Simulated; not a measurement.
# Zone-centre vibrations of AlN

AlN in the cubic space group F4̄3m, a = 4.403 Å. Zone-centre modes computed with PBE by linear response (a plane-wave cutoff of 420 eV and 8 × 8 × 8 k-points), at the computed lattice constants. Each line is drawn with a width of 6 cm⁻¹, chosen for the plot; the lines are those of transverse modes, and the longitudinal ones of polar modes lie higher.

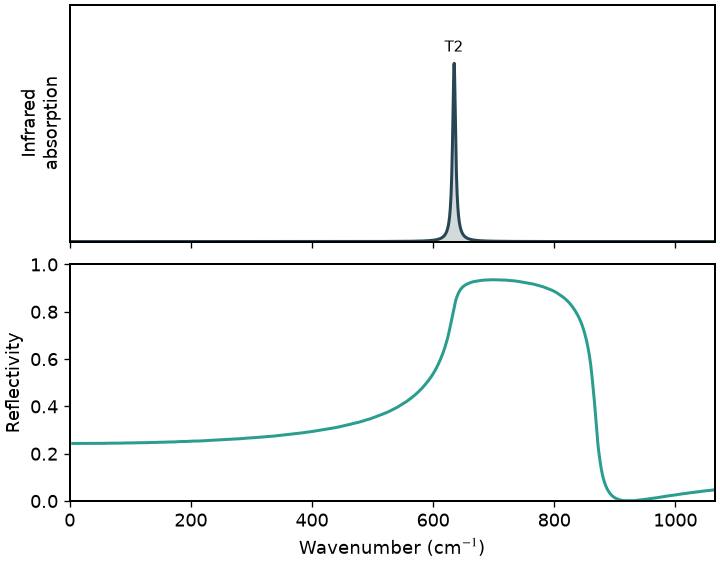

With two atoms in the primitive cell there are 3 optical modes. The two transverse ones lie at 634.7 cm⁻¹; the longitudinal one is lifted by its electric field. The vibrations raise the dielectric constant from 4.62 (electrons alone) to 8.66. By the Lyddane–Sachs–Teller relation the longitudinal partner of the single infrared mode then lies at 868 cm⁻¹. More than 80 % of the light is reflected from about 635 to 835 cm⁻¹: the reststrahlen band. The reflectivity treats each mode as an oscillator whose damping is assumed to be 2 % of its frequency.

AlN normally takes another structure (P6₃mc).

The run (DFPT phonons, PBE, AlN, 2 atoms, k-mesh 8×8×8, cutoff 420 eV) took 4.8 s on 4 threads of Arm Neoverse V2, shared host.
